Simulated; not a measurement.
**Atomic calculation for Db⁺**

- system: the Db⁺ ion in the configuration [Rn] 5f14 6d2 7s2.
- method: scalar-relativistic Kohn-Sham, PBE, spin-unpolarised, spherical densities, point nucleus (the in-house radial solver)

## Key numbers

```
                       quantity                      value
                        outcome                  converged
                   total energy        −39519.3796 hartree
                 kinetic energy         50229.0025 hartree
        electron–nucleus energy       −103466.0013 hartree
                 Hartree energy         14321.6295 hartree
    exchange–correlation energy        −604.010349 hartree
radius at density 0.001 e/bohr³                  4.51 bohr
                 SCF iterations                         15
                       hardware  1 CPU thread, shared host
```

## Input
```
Z 105
configuration [Rn] 5f14 6d2 7s2
relativity scalar-relativistic
functional pbe,pbe
spin unpolarised
nucleus point
c 137.035999084
```

Energies in input and log are in hartree, lengths in bohr.

## The program's output
```
1s      1   2.0000       -5967.56625537
2s      1   2.0000       -1178.03113250
2p      1   6.0000        -919.01292650
3s      1   2.0000        -309.76631226
3p      1   6.0000        -240.03127291
3d      1  10.0000        -192.61136940
4s      1   2.0000         -85.18211769
4p      1   6.0000         -62.59523540
4d      1  10.0000         -44.52095511
4f      1  14.0000         -26.84697468
5s      1   2.0000         -20.66849145
5p      1   6.0000         -13.32883766
5d      1  10.0000          -6.98061870
5f      1  14.0000          -1.18466340
6s      1   2.0000          -3.42476648
6p      1   6.0000          -1.67364716
6d      1   2.0000          -0.39003214
7s      1   2.0000          -0.49325625
Etot -39519.37963603451
Ekin 50229.002494111846
Encl -103466.00125314607
Eh 14321.62947175468
Exc -604.0103487549688
err 2.0829140019375262e-08
it 15
```

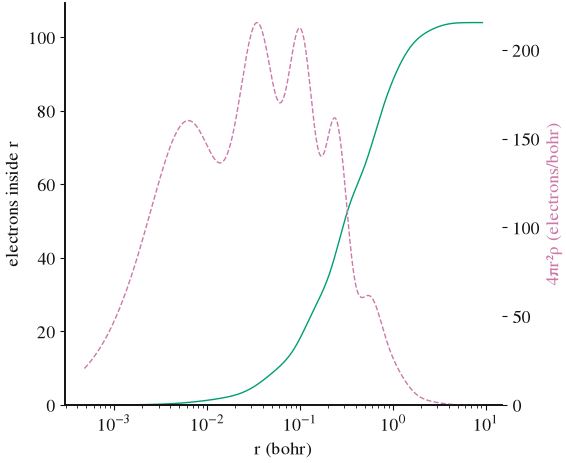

Fig. 1: The number of electrons inside radius r (solid) and the radial density 4πr²ρ (dashed). The count levels off at 104 electrons. Half of them lie within 0.319 bohr, 90 % within 1.25 bohr and 99 % within 3.16 bohr. The radial density has minima at 0.0137, 0.0613, 0.171 and 0.468 bohr, where the count stands at 1.8, 10.6, 30.3 and 63.2; these part the shells that the density resolves.

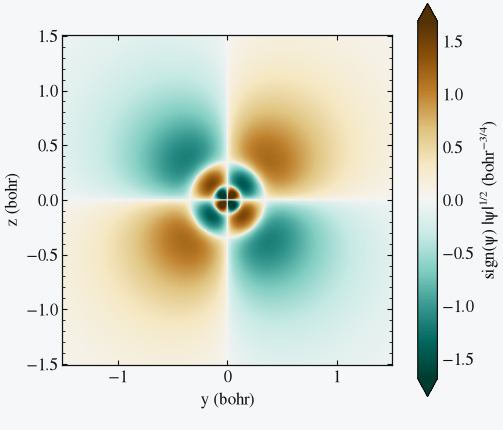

Fig. 2: The 5d(yz) orbital. In the yz plane through the nucleus, the colour gives the signed square root of ψ. The radial function comes from the spherical calculation and is multiplied by a real spherical harmonic; the overall sign is chosen so that the largest lobe of P(r) is positive; at the scalar-relativistic level it is the large component. It has the nodal planes xy and xz and 2 radial nodes, at r = 0.131 and 0.346 bohr. The outermost maximum of P² lies at 0.621 bohr, ⟨r⟩ = 0.675 bohr, 90 % of the charge lies within 0.977 bohr, and the eigenvalue is −190.0 eV, with 10 electrons in the shell.

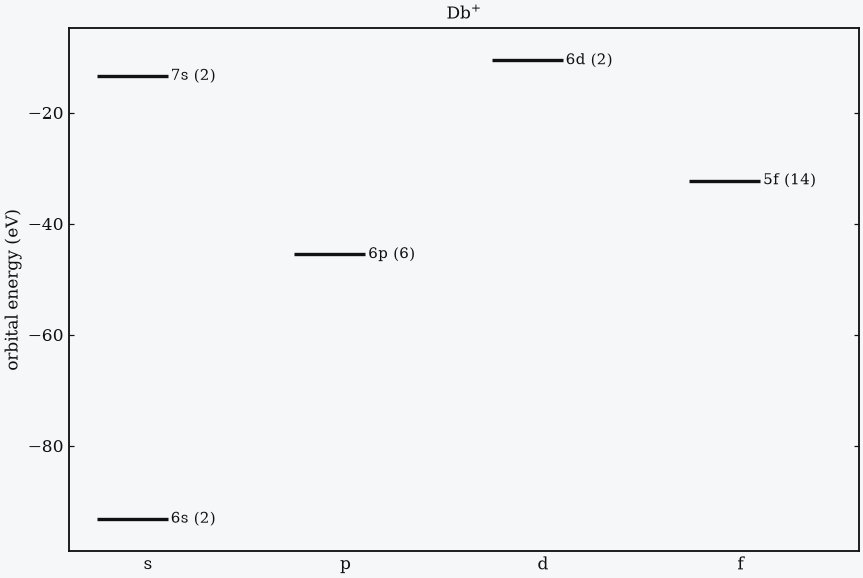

Fig. 3: The outer levels are drawn (occupations in brackets). The highest occupied level is 6d at −10.6 eV. The highest 4 occupied levels, from the top down, are 6d (−10.6 eV), 7s (−13.4 eV), 5f (−32.2 eV), 6p (−45.5 eV).

Run time: the run behind this took 0.25 s on one thread (processor not recorded).
